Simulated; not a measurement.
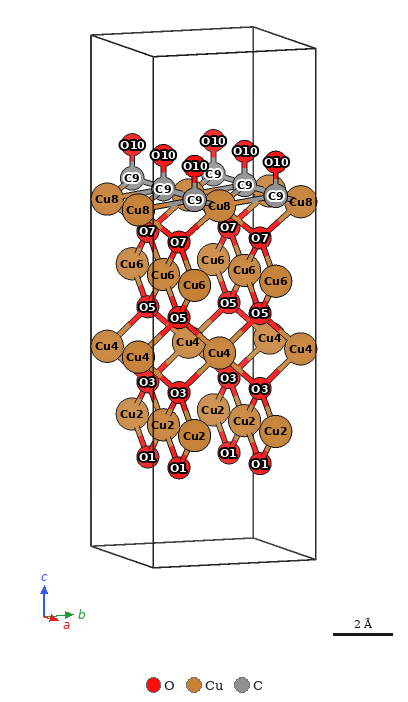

*The structure as given in the input (ball-and-stick view of the 2 × 2 repeat of the cell, with the vacuum cut short, seen slightly off an axis; atoms are numbered from 1 in the order of the input). An atom can appear more than once, as a periodic image.*

Geometry relaxation, with input and output: Cu4CO5 (part 1 of 3)

Cu4CO5 (slab, 10 atoms in the cell), computed with DFT PBE, scalar-relativistic, plane waves, PAW, no spin polarisation.

The structure derives from an entry of the Crystallography Open Database. The input holds or restrains some coordinates. Forces given for the steps count only the free coordinates. It belongs to a series of runs on one base structure; here: CO put at a hollow Cu-Cu site. Figures and captions count atoms from 1; the log counts them from 0 in places.

Input
```yaml
crystal:
  lattice:
    - [2.948696676, 0.0, 0.0]
    - [0.0129800027, 2.9486681073, 0.0]
    - [0.0, 0.0, 29.1648310875]
  atoms:
    - { symbol: O, position: [0.5057974905, 0.5057743899, 0.2914469134] }
    - { symbol: Cu, position: [0.0057978908, 0.5057978908, 0.3356039671] }
    - { symbol: O, position: [0.5057982911, 0.5058213917, 0.3797610208] }
    - { symbol: Cu, position: [0.505821792, 0.005821792, 0.4239180745] }
    - { symbol: O, position: [0.505840575, 0.5058224664, 0.4679815702] }
    - { symbol: Cu, position: [0.0058408277, 0.5058328463, 0.5121594109] }
    - { symbol: O, position: [0.505841747, 0.5058440837, 0.5565690389] }
    - { symbol: Cu, position: [0.5058468134, 0.0058437446, 0.5968762334] }
    - { symbol: C, position: [1.0058468134, 0.5058437446, 0.6126486546] }
    - { symbol: O, position: [1.0058468134, 0.5058437446, 0.6520797076] }
basis:
  ecutwfc: 420
kpoints:
  mp_grid: { grid: [10, 10, 1] }
hamiltonian:
  xc: pbe
scf:
  occupations: { method: gaussian, width: 0.1 }
output:
  forces: true
  eigenvalues: true
  write_density: true
  write_potential: true
  elf: true
  volumetric_format: npy
relax:
  adjacent_minimum: "off"
  f_tol: 0.03
  max_steps: 70
  constraints: [{ sites: [0, 1, 2, 3] }]
efield:
  axis: 3
  dipole_correction: true
  ramp_width: 0.04
```

Machine: 2 threads of Arm Neoverse V2, 24 GiB of memory available, shared host.

Launched with:
```bash
dft run input.yaml --threads 2 --pin off --max-ram 5120MiB --backend cpu --events-out ev --progress --plain --runs-dir out
```

Log
```
Engine: dft, aarch64-unknown-linux-gnu
Pseudopotentials: kind: paw
Pseudopotential: O, paw, valence charge 6, recommended cutoff 420 eV (normal), O.paw
Pseudopotential: Cu, paw, valence charge 19, recommended cutoff 420 eV (normal), Cu.paw
Pseudopotential: C, paw, valence charge 4, recommended cutoff 420 eV (normal), C.paw
Functional definition: PBE
  parameter kappa = 0.804
  parameter beta = 0.06672455060314922
  exchange = pbe_x(kappa = kappa, mu = beta*pi^2/3)
  correlation = pbe_c(beta = beta)
Crystal: 10 atoms, lattice volume = 253.580 Å³
Basis set: ecut = 420 eV, 4837 PW (Γ), exchange–correlation on 40×40×400 points (8 copies of the dense FFT grid, shifted against one another)
Bands: 66, of which v1, the nominal top of the filled ones, is band 55 counted from 1 (54 counted from 0)
Symmetry: 1 space group operations
Space group: P1 (ITA 1), of the structure as read, at distance tolerance 6.3e-5 Å
k-points: 52 of 100 (time reversal used)
Non-local potential: O, projectors of the file, l = 0: 2, l = 1: 2, l = 2: 1
Non-local potential: Cu, projectors of the file, l = 0: 3, l = 1: 2, l = 2: 3, l = 3: 1
Non-local potential: C, projectors of the file, l = 0: 2, l = 1: 2, l = 2: 1
PAW form: soft (Blöchl's): semilocal exchange-correlation on the pseudo side does not see the compensation charge
PAW one-centre angular grid: O, 110 points (default); XC on 64 Gauss nodes
PAW one-centre angular grid: Cu, 590 points (default); XC on 64 Gauss nodes
PAW one-centre angular grid: C, 110 points (default); XC on 64 Gauss nodes
Initial density: superposition of atomic densities (neutral atoms: chi_scale 0, normalization atom), corrected by the library's trained network
Initial wavefunctions: pseudopotential atomic-orbital guess
Functional: x = pbe(κ = 0.804, μ = 0.2195149727645171), c = pbe(β = 0.06672455060314922)
SCF iter   1: F=—  HF=-29577.736599 eV  |F-HF|=—  |Δ(HF+E_count)|=         —  Δρ=9.33e-3  dr2=2.40e-1  ethr=1.77e-3  p=0.153 e·Å  D=1.09e-1 V/Å  ΔV_dip=-3.18 eV  dr2_dipole=1.35e-2  V_vac-E_F(+/−)=5.36/8.54 eV  ⟨swp⟩=8.0  Hψ=15252  notcnv=0  defer=89
efield: sawtooth ramp at fractional position 0.9518 (placed from the atoms, in the widest stretch of the axis that holds none; the zero of the levels goes with the place), width 0.0400; the density the first Hamiltonian is built on has a dipole p = 0.153 e·Å; the dipole correction subtracts the counter field D = 1.09e-1 V/Å, which shifts the + side's vacuum level by -3.18 eV against the − side's; the planar-averaged density in the ramp window peaks in size at 6.0e-6 e/Å³
preconditioner: auto → LDOS  [metal: Δε(μ)=0.002 eV  Ē_g=10.340 eV  σ=0.100 eV  W_gap=0.01  n_scr=58 (ndim 8)  ℏωp=20.6 eV  f_vac=0.578  D(μ)=5.80/eV (n_scr^D=18)  β→1.0]
SCF iter   2: F=—  HF=-29577.719601 eV  |F-HF|=—  |Δ(HF+E_count)|=   1.70e-2  Δρ=4.44e-3  dr2=7.54e-2  ethr=2.18e-4  p=0.158 e·Å  D=1.13e-1 V/Å  ΔV_dip=-3.28 eV  dr2_dipole=9.58e-3  V_vac-E_F(+/−)=5.23/8.51 eV  ⟨swp⟩=2.2  Hψ=6149  notcnv=0  defer=165
SCF iter   3: F=—  HF=-29577.721102 eV  |F-HF|=—  |Δ(HF+E_count)|=   1.50e-3  Δρ=3.79e-3  dr2=3.34e-2  ethr=6.85e-5  p=0.164 e·Å  D=1.17e-1 V/Å  ΔV_dip=-3.41 eV  dr2_dipole=5.87e-4  V_vac-E_F(+/−)=5.10/8.51 eV  ⟨swp⟩=2.0  Hψ=5257  notcnv=0  defer=165
SCF iter   4: F=—  HF=-29577.719967 eV  |F-HF|=—  |Δ(HF+E_count)|=   1.14e-3  Δρ=2.40e-3  dr2=1.15e-2  ethr=3.04e-5  p=0.161 e·Å  D=1.15e-1 V/Å  ΔV_dip=-3.35 eV  dr2_dipole=1.22e-4  V_vac-E_F(+/−)=5.15/8.50 eV  ⟨swp⟩=2.0  Hψ=4813  notcnv=0  defer=165
SCF iter   5: F=—  HF=-29577.718570 eV  |F-HF|=—  |Δ(HF+E_count)|=   1.40e-3  Δρ=8.54e-4  dr2=1.62e-3  ethr=1.04e-5  p=0.161 e·Å  D=1.15e-1 V/Å  ΔV_dip=-3.35 eV  dr2_dipole=1.03e-7  V_vac-E_F(+/−)=5.15/8.50 eV  ⟨swp⟩=2.0  Hψ=4831  notcnv=0  defer=164
SCF iter   6: F=—  HF=-29577.718811 eV  |F-HF|=—  |Δ(HF+E_count)|=   2.41e-4  Δρ=3.68e-4  dr2=3.86e-4  ethr=1.47e-6  p=0.160 e·Å  D=1.14e-1 V/Å  ΔV_dip=-3.34 eV  dr2_dipole=3.09e-5  V_vac-E_F(+/−)=5.16/8.50 eV  ⟨swp⟩=2.0  Hψ=5195  notcnv=0  defer=159
SCF iter   7: F=—  HF=-29577.718878 eV  |F-HF|=—  |Δ(HF+E_count)|=   6.65e-5  Δρ=1.92e-4  dr2=7.89e-5  ethr=3.51e-7  p=0.160 e·Å  D=1.14e-1 V/Å  ΔV_dip=-3.33 eV  dr2_dipole=1.13e-6  V_vac-E_F(+/−)=5.16/8.50 eV  ⟨swp⟩=2.0  Hψ=4517  notcnv=0  defer=159
SCF iter   8: F=—  HF=-29577.718912 eV  |F-HF|=—  |Δ(HF+E_count)|=   3.45e-5  Δρ=9.16e-5  dr2=2.77e-5  ethr=2.05e-8  p=0.160 e·Å  D=1.14e-1 V/Å  ΔV_dip=-3.33 eV  dr2_dipole=4.18e-6  V_vac-E_F(+/−)=5.16/8.50 eV  ⟨swp⟩=23.9  Hψ=38775  notcnv=0
SCF iter   9: F=-29577.718910 eV  HF=-29577.718915 eV  |F-HF|=4.93e-6  |Δ(HF+E_count)|=   2.68e-6  Δρ=4.32e-5  dr2=6.23e-6  ethr=2.05e-8  p=0.160 e·Å  D=1.14e-1 V/Å  ΔV_dip=-3.33 eV  dr2_dipole=9.34e-7  V_vac-E_F(+/−)=5.16/8.50 eV  ⟨swp⟩=15.1  Hψ=33345  notcnv=0
SCF 1 converged in 9 iterations: F = -29577.718910 eV  dr2 = 6.23e-6
  Residual-converged pass: ⟨swp⟩=1.0  Hψ=3642  notcnv=0  max |occ|·‖R‖ = 7.0e-9 eV (tolerance 1.0e-8 eV)  dr2=6.23e-6  dr2_onsite=8.45e-7  max |Δocc| = 5.3e-11
  greatest PAW one-centre occupation: 1.000 electrons in one spin orbital (limit 2), on the Cu atom at site 7 (counted from 0), in its partial waves of l = 0
relax step   1: F+E_penalty+E_count = -29577.71890987 eV  Δ(F+E_penalty+E_count) = +0.000e0 eV  max|allowed force component| = 5.151e0 eV/Å  Δτ_max = 0.0000 Å  (9 SCF iters, dr2 threshold 2.25e-5 eV, accepted)
Initial density: handed on by an earlier stage of this run
Initial wavefunctions: those handed on with the density
iter 1 solved again at ethr=1.56e-3 eV; its pass at ethr=3.10e-3 eV (dr2=1.72e0 eV) is discarded
SCF iter   1: F=—  HF=-29578.701082 eV  |F-HF|=—  |Δ(HF+E_count)|=         —  Δρ=1.82e-2  dr2=1.72e0  ethr=1.56e-3  p=0.160 e·Å  D=1.14e-1 V/Å  ΔV_dip=-3.33 eV  dr2_dipole=6.51e-1  V_vac-E_F(+/−)=5.19/8.52 eV  ⟨swp⟩=1.0  Hψ=12424  notcnv=0  defer=155
efield: sawtooth ramp at fractional position 0.9518 (handed on by an earlier solve), width 0.0400; the density the first Hamiltonian is built on has a dipole p = 0.160 e·Å; the dipole correction subtracts the counter field D = 1.14e-1 V/Å, which shifts the + side's vacuum level by -3.33 eV against the − side's; the planar-averaged density in the ramp window peaks in size at 3.3e-6 e/Å³
preconditioner: auto → LDOS  [metal: Δε(μ)=0.028 eV  Ē_g=10.272 eV  σ=0.100 eV  W_gap=0.16  n_scr=58 (ndim 8)  ℏωp=20.6 eV  f_vac=0.572  D(μ)=5.77/eV (n_scr^D=18)  β→1.0]
SCF iter   2: F=—  HF=-29578.632467 eV  |F-HF|=—  |Δ(HF+E_count)|=   6.86e-2  Δρ=9.63e-3  dr2=2.18e-1  ethr=1.56e-3  p=0.119 e·Å  D=8.49e-2 V/Å  ΔV_dip=-2.48 eV  dr2_dipole=6.64e-4  V_vac-E_F(+/−)=6.02/8.50 eV  ⟨swp⟩=2.4  Hψ=5645  notcnv=0  defer=155
SCF iter   3: F=—  HF=-29578.656680 eV  |F-HF|=—  |Δ(HF+E_count)|=   2.42e-2  Δρ=1.39e-2  dr2=4.43e-1  ethr=1.98e-4  p=0.137 e·Å  D=9.80e-2 V/Å  ΔV_dip=-2.86 eV  dr2_dipole=9.23e-3  V_vac-E_F(+/−)=5.62/8.48 eV  ⟨swp⟩=2.1  Hψ=6999  notcnv=0  defer=208
SCF iter   4: F=—  HF=-29578.612854 eV  |F-HF|=—  |Δ(HF+E_count)|=   4.38e-2  Δρ=2.30e-3  dr2=1.51e-2  ethr=1.98e-4  p=0.132 e·Å  D=9.40e-2 V/Å  ΔV_dip=-2.74 eV  dr2_dipole=2.00e-5  V_vac-E_F(+/−)=5.75/8.49 eV  ⟨swp⟩=2.0  Hψ=4832  notcnv=0  defer=208
SCF iter   5: F=—  HF=-29578.612612 eV  |F-HF|=—  |Δ(HF+E_count)|=   2.42e-4  Δρ=1.17e-3  dr2=2.88e-3  ethr=1.37e-5  p=0.131 e·Å  D=9.35e-2 V/Å  ΔV_dip=-2.73 eV  dr2_dipole=1.66e-5  V_vac-E_F(+/−)=5.77/8.50 eV  ⟨swp⟩=2.0  Hψ=4894  notcnv=0  defer=204
SCF iter   6: F=—  HF=-29578.612890 eV  |F-HF|=—  |Δ(HF+E_count)|=   2.78e-4  Δρ=5.62e-4  dr2=7.13e-4  ethr=2.62e-6  p=0.130 e·Å  D=9.29e-2 V/Å  ΔV_dip=-2.71 eV  dr2_dipole=2.14e-5  V_vac-E_F(+/−)=5.78/8.50 eV  ⟨swp⟩=2.0  Hψ=4492  notcnv=0  defer=204
SCF iter   7: F=—  HF=-29578.612998 eV  |F-HF|=—  |Δ(HF+E_count)|=   1.08e-4  Δρ=1.39e-4  dr2=4.51e-5  ethr=6.48e-7  p=0.130 e·Å  D=9.27e-2 V/Å  ΔV_dip=-2.70 eV  dr2_dipole=9.12e-8  V_vac-E_F(+/−)=5.79/8.50 eV  ⟨swp⟩=2.0  Hψ=4247  notcnv=0  defer=204
SCF iter   8: F=-29578.613028 eV  HF=-29578.613035 eV  |F-HF|=6.80e-6  |Δ(HF+E_count)|=   3.68e-5  Δρ=5.54e-5  dr2=1.27e-5  ethr=4.10e-8  p=0.130 e·Å  D=9.28e-2 V/Å  ΔV_dip=-2.71 eV  dr2_dipole=3.81e-6  V_vac-E_F(+/−)=5.79/8.50 eV  ⟨swp⟩=22.9  Hψ=38643  notcnv=0
SCF 2 converged in 8 iterations: F = -29578.613028 eV  dr2 = 1.27e-5
relax step   2: F+E_penalty+E_count = -29578.61302816 eV  Δ(F+E_penalty+E_count) = -8.941e-1 eV  max|allowed force component| = 2.424e0 eV/Å  Δτ_max = 0.1946 Å  (8 SCF iters, dr2 threshold 1.00e-4 eV, accepted)
iter 1 solved again at ethr=9.98e-4 eV; its pass at ethr=3.10e-3 eV (dr2=1.10e0 eV) is discarded
SCF iter   1: F=—  HF=-29579.256187 eV  |F-HF|=—  |Δ(HF+E_count)|=         —  Δρ=1.99e-2  dr2=1.10e0  ethr=9.98e-4  p=0.130 e·Å  D=9.28e-2 V/Å  ΔV_dip=-2.71 eV  dr2_dipole=3.05e-1  V_vac-E_F(+/−)=5.80/8.51 eV  ⟨swp⟩=1.3  Hψ=12681  notcnv=0  defer=187
efield: sawtooth ramp at fractional position 0.9518 (handed on by an earlier solve), width 0.0400; the density the first Hamiltonian is built on has a dipole p = 0.130 e·Å; the dipole correction subtracts the counter field D = 9.28e-2 V/Å, which shifts the + side's vacuum level by -2.71 eV against the − side's; the planar-averaged density in the ramp window peaks in size at 2.4e-6 e/Å³
preconditioner: auto → LDOS  [metal: Δε(μ)=0.040 eV  Ē_g=10.336 eV  σ=0.100 eV  W_gap=0.22  n_scr=58 (ndim 8)  ℏωp=20.6 eV  f_vac=0.566  D(μ)=5.55/eV (n_scr^D=18)  β→1.0]
SCF iter   2: F=—  HF=-29579.193883 eV  |F-HF|=—  |Δ(HF+E_count)|=   6.23e-2  Δρ=7.14e-3  dr2=1.64e-1  ethr=9.98e-4  p=0.109 e·Å  D=7.76e-2 V/Å  ΔV_dip=-2.26 eV  dr2_dipole=3.70e-2  V_vac-E_F(+/−)=6.23/8.49 eV  ⟨swp⟩=2.1  Hψ=5601  notcnv=0  defer=187
SCF iter   3: F=—  HF=-29579.182559 eV  |F-HF|=—  |Δ(HF+E_count)|=   1.13e-2  Δρ=6.06e-3  dr2=7.31e-2  ethr=1.49e-4  p=0.117 e·Å  D=8.35e-2 V/Å  ΔV_dip=-2.43 eV  dr2_dipole=1.65e-3  V_vac-E_F(+/−)=6.06/8.50 eV  ⟨swp⟩=2.0  Hψ=6307  notcnv=0  defer=207
SCF iter   4: F=—  HF=-29579.174698 eV  |F-HF|=—  |Δ(HF+E_count)|=   7.86e-3  Δρ=2.43e-3  dr2=1.41e-2  ethr=6.65e-5  p=0.118 e·Å  D=8.42e-2 V/Å  ΔV_dip=-2.45 eV  dr2_dipole=1.48e-4  V_vac-E_F(+/−)=6.04/8.49 eV  ⟨swp⟩=2.0  Hψ=4766  notcnv=0  defer=208
SCF iter   5: F=—  HF=-29579.173879 eV  |F-HF|=—  |Δ(HF+E_count)|=   8.19e-4  Δρ=7.02e-4  dr2=1.06e-3  ethr=1.29e-5  p=0.117 e·Å  D=8.34e-2 V/Å  ΔV_dip=-2.43 eV  dr2_dipole=7.13e-5  V_vac-E_F(+/−)=6.06/8.50 eV  ⟨swp⟩=2.0  Hψ=4760  notcnv=0  defer=208
SCF iter   6: F=—  HF=-29579.174419 eV  |F-HF|=—  |Δ(HF+E_count)|=   5.40e-4  Δρ=7.76e-4  dr2=1.70e-3  ethr=9.66e-7  p=0.117 e·Å  D=8.36e-2 V/Å  ΔV_dip=-2.44 eV  dr2_dipole=1.78e-4  V_vac-E_F(+/−)=6.06/8.49 eV  ⟨swp⟩=2.1  Hψ=4833  notcnv=0  defer=208
SCF iter   7: F=—  HF=-29579.174467 eV  |F-HF|=—  |Δ(HF+E_count)|=   4.86e-5  Δρ=3.44e-4  dr2=3.08e-4  ethr=9.66e-7  p=0.117 e·Å  D=8.37e-2 V/Å  ΔV_dip=-2.44 eV  dr2_dipole=2.04e-5  V_vac-E_F(+/−)=6.06/8.50 eV  ⟨swp⟩=1.6  Hψ=3264  notcnv=0  defer=208
SCF iter   8: F=-29579.174495 eV  HF=-29579.174506 eV  |F-HF|=1.12e-5  |Δ(HF+E_count)|=   3.86e-5  Δρ=6.93e-5  dr2=1.88e-5  ethr=9.09e-8  p=0.117 e·Å  D=8.37e-2 V/Å  ΔV_dip=-2.44 eV  dr2_dipole=1.30e-6  V_vac-E_F(+/−)=6.05/8.50 eV  ⟨swp⟩=22.7  Hψ=38068  notcnv=0
SCF 3 converged in 8 iterations: F = -29579.174495 eV  dr2 = 1.88e-5
  Residual-converged pass: ⟨swp⟩=1.0  Hψ=3641  notcnv=0  max |occ|·‖R‖ = 7.1e-9 eV (tolerance 1.0e-8 eV)  dr2=1.88e-5  dr2_onsite=2.61e-6  max |Δocc| = 9.4e-11
relax step   3: F+E_penalty+E_count = -29579.17449463 eV  Δ(F+E_penalty+E_count) = -5.615e-1 eV  max|allowed force component| = 1.178e0 eV/Å  Δτ_max = 0.1948 Å  (8 SCF iters, dr2 threshold 1.00e-4 eV, accepted)
iter 1 solved again at ethr=2.39e-4 eV; its pass at ethr=3.10e-3 eV (dr2=2.63e-1 eV) is discarded
```

Run time: the PBE relaxation behind this (10 atoms in its input) needed 6.4 min of wall time on 2 threads of Arm Neoverse V2. The machine was shared, so the time is rough. The program was a development build.
